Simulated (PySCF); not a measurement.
# F2 (fluorine): TPSS/cc-pVTZ

What is the vertical ionisation energy of F2 (fluorine) at TPSS/cc-pVTZ? Input form: a Python script.

Program for the calculation: PySCF 2.14.0.

1 further run of the same task is left out (set aside as unsound or not needed). Runs told in other sessions of the task aren't counted.

**The experiment to reproduce.**

NIST CCCBDB; in doubt, as an older value, an estimate or one at odds with other calculations quotes, for the gas: vertical ionisation energy 15.7 eV.

How close the calculation comes is told below.

### Step 1. The molecule

F2 has 2 atoms, charge 0, and is taken as a singlet. SMILES: `FF`. Geometry: relaxed at PBE0-D4/def2-TZVP.

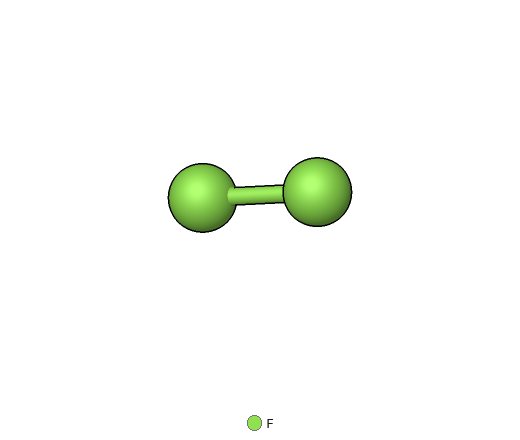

The structure, seen from a chosen angle (fluorine green).

### Step 2. A single-point energy at TPSS/cc-pVTZ

calc.py

```python
from pyscf import gto, dft

mol = gto.M(
    atom=[
    ('F', (-0.583900, 0.212400, -0.295000)),
    ('F', (0.583900, -0.212400, 0.295000)),
],
    spin=0,
    basis='cc-pvtz',
    max_memory=1860,
    verbose=4,
)

mf = dft.RKS(mol)
mf.xc = 'tpss'
mf.conv_tol = 1e-10
mf.grids.level = 5
mf.kernel()
if not mf.converged:
    mf = mf.newton().run(mf.mo_coeff, mf.mo_occ)

e_tot = mf.e_tot
print('Final energy', e_tot)
```

Launch:

```bash
$ OMP_NUM_THREADS=1 python calc.py
```

The program printed:

```text
<dir> SyntaxWarning: invalid escape sequence '\W'
  S = {(paw_set(r)[0], bool(re.search(r"spin_orbit\W+true|paw_fr", str((r.get("files") or {}).get("input") or "")) or re.search("(?i)spin.orbit\W+(value\W+)?(true|yes)|value\W+spin-orbit", json.dumps(r.get("inputs"), default=str)))) for r in records}

PySCF version 2.14.0

[INPUT] num. atoms = 2
[INPUT] num. electrons = 18
[INPUT] charge = 0
[INPUT] spin (= nelec alpha-beta = 2S) = 0
[INPUT] symmetry False subgroup None
[INPUT] Mole.unit = angstrom
[INPUT] Symbol           X                Y                Z      unit          X                Y                Z       unit  Magmom
[INPUT]  1 F     -0.583900000000   0.212400000000  -0.295000000000 AA   -1.103411084134   0.401377828858  -0.557469206747 Bohr   0.0
[INPUT]  2 F      0.583900000000  -0.212400000000   0.295000000000 AA    1.103411084134  -0.401377828858   0.557469206747 Bohr   0.0

nuclear repulsion = 31.1594507629376
number of shells = 18
number of NR pGTOs = 84
number of NR cGTOs = 60
basis = cc-pvtz
ecp = {}

******** <class 'pyscf.dft.rks.RKS'> ********
method = RKS
initial guess = minao
damping factor = 0
level_shift factor = 0
DIIS = <class 'pyscf.scf.diis.CDIIS'>
diis_start_cycle = 1
diis_space = 8
diis_damp = 0
SCF conv_tol = 1e-10
SCF conv_tol_grad = None
SCF max_cycles = 50
direct_scf = True
direct_scf_tol = 1e-13
XC library pyscf.dft.libxc version 7.0.0
    S. Lehtola, C. Steigemann, M. J.T. Oliveira, and M. A.L. Marques.,  SoftwareX 7, 1–5 (2018)
XC functionals = tpss
    J. Tao, J. P. Perdew, V. N. Staroverov, and G. E. Scuseria.,  Phys. Rev. Lett. 91, 146401 (2003)
    J. Tao, J. P. Perdew, V. N. Staroverov, and G. E. Scuseria.,  Phys. Rev. Lett. 91, 146401 (2003)
radial grids:
    Treutler-Ahlrichs [JCP 102, 346 (1995); DOI:10.1063/1.469408] (M4) radial grids

becke partition: Becke, JCP 88, 2547 (1988); DOI:10.1063/1.454033
pruning grids: <function nwchem_prune>
grids dens level: 5
symmetrized grids: False
atomic radii adjust function: <function treutler_atomic_radii_adjust>
small_rho_cutoff = 0
Set gradient conv threshold to 1e-05
Initial guess from minao.
tot grids = 87760
init E= -199.736576983856
  HOMO = -0.365400331067394  LUMO = -0.167633262659326  gap/eV = 5.38152
cycle= 1 E= -199.59825025521  delta_E= 0.138  |g|= 0.269  |ddm|= 1.11
  HOMO = -0.33127780721373  LUMO = -0.168891333020984  gap/eV = 4.41876
cycle= 2 E= -199.603300595607  delta_E= -0.00505  |g|= 0.148  |ddm|= 0.13
  HOMO = -0.339945814562121  LUMO = -0.171373524077158  gap/eV = 4.58709
cycle= 3 E= -199.605977289425  delta_E= -0.00268  |g|= 0.0167  |ddm|= 0.0565
  HOMO = -0.338316529997027  LUMO = -0.169062268921278  gap/eV = 4.60564
cycle= 4 E= -199.606009450368  delta_E= -3.22e-05  |g|= 0.00347  |ddm|= 0.00682
  HOMO = -0.338909798438196  LUMO = -0.169728041292313  gap/eV = 4.60367
cycle= 5 E= -199.606011005044  delta_E= -1.55e-06  |g|= 9.98e-05  |ddm|= 0.00141
  HOMO = -0.338906294801384  LUMO = -0.169726698883192  gap/eV = 4.60361
cycle= 6 E= -199.606011006009  delta_E= -9.65e-10  |g|= 1.02e-05  |ddm|= 2.89e-05
  HOMO = -0.338903682121765  LUMO = -0.169723796058264  gap/eV = 4.60362
cycle= 7 E= -199.606011006024  delta_E= -1.47e-11  |g|= 1.3e-07  |ddm|= 5e-06
  HOMO = -0.338903703872241  LUMO = -0.169723819797509  gap/eV = 4.60362
Extra cycle  E= -199.606011006024  delta_E= -3.98e-13  |g|= 1.03e-07  |ddm|= 7.5e-08
converged SCF energy = -199.606011006024
Final energy -199.60601100602435
```

Wall time 5.4 s (1 thread of Arm Neoverse V1, shared host); peak memory 0.31 GiB.

### Step 3. The doublet cation, same level

mol.xyz

```xyz
2
F2
F     -0.583900     0.212400    -0.295000
F      0.583900    -0.212400     0.295000
```

run.py

```python
from pyscf import gto, dft

system = gto.Mole()
system.atom = 'mol.xyz'
system.spin = 1
system.basis = 'cc-pvtz'
system.max_memory = 1860
system.verbose = 3
system.charge = 1
system.build()

calc0 = dft.UKS(system)
calc0.xc = 'tpss'
calc0.conv_tol = 1e-10
calc0.grids.level = 5
calc0.kernel()
if not calc0.converged:
    calc0 = calc0.newton().run(calc0.mo_coeff, calc0.mo_occ)

e_final = calc0.e_tot
print(f'total energy: {e_final:.8f} hartree')
```

Launch:

```bash
$ OMP_NUM_THREADS=1 python run.py
```

The program printed:

```text
<dir> SyntaxWarning: invalid escape sequence '\W'
  S = {(paw_set(r)[0], bool(re.search(r"spin_orbit\W+true|paw_fr", str((r.get("files") or {}).get("input") or "")) or re.search("(?i)spin.orbit\W+(value\W+)?(true|yes)|value\W+spin-orbit", json.dumps(r.get("inputs"), default=str)))) for r in records}

WARN: HOMO -0.365400331067398 >= LUMO -0.365400331067392

converged SCF energy = -199.048712612385  <S^2> = 0.75179374  2S+1 = 2.0017929
total energy: -199.04871261 hartree
```

It took 11 s on 1 thread of Arm Neoverse V1, shared host; peak memory 0.33 GiB.

### Step 4. Outcome

At TPSS/cc-pVTZ:

| quantity | value |
| --- | --- |
| singlet F2: total energy | -199.60601 Eh |
| singlet F2: dipole moment | 0.00 D |
| singlet F2: HOMO energy | -9.22 eV |
| singlet F2: LUMO energy | -4.62 eV |
| singlet F2: HOMO–LUMO gap | 4.60 eV |
| doublet cation: total energy | -199.04871 Eh |
| doublet cation: HOMO energy (highest over α and β) | -21.99 eV |
| doublet cation: LUMO energy (lowest over α and β) | -21.15 eV |
| doublet cation: ⟨S²⟩ | 0.752 |
| vertical ionisation energy (to the doublet cation) | 15.165 eV |

What this shows: Removing an electron at fixed nuclei costs 15.16 eV (350 kcal/mol). The negative HOMO energy of the first species, 9.22 eV, lies 5.94 eV below that difference. The measured vertical value is 15.70 eV (NIST CCCBDB; in doubt, as an older value, an estimate or one at odds with other calculations): this level is 0.54 eV (3 %) too low.
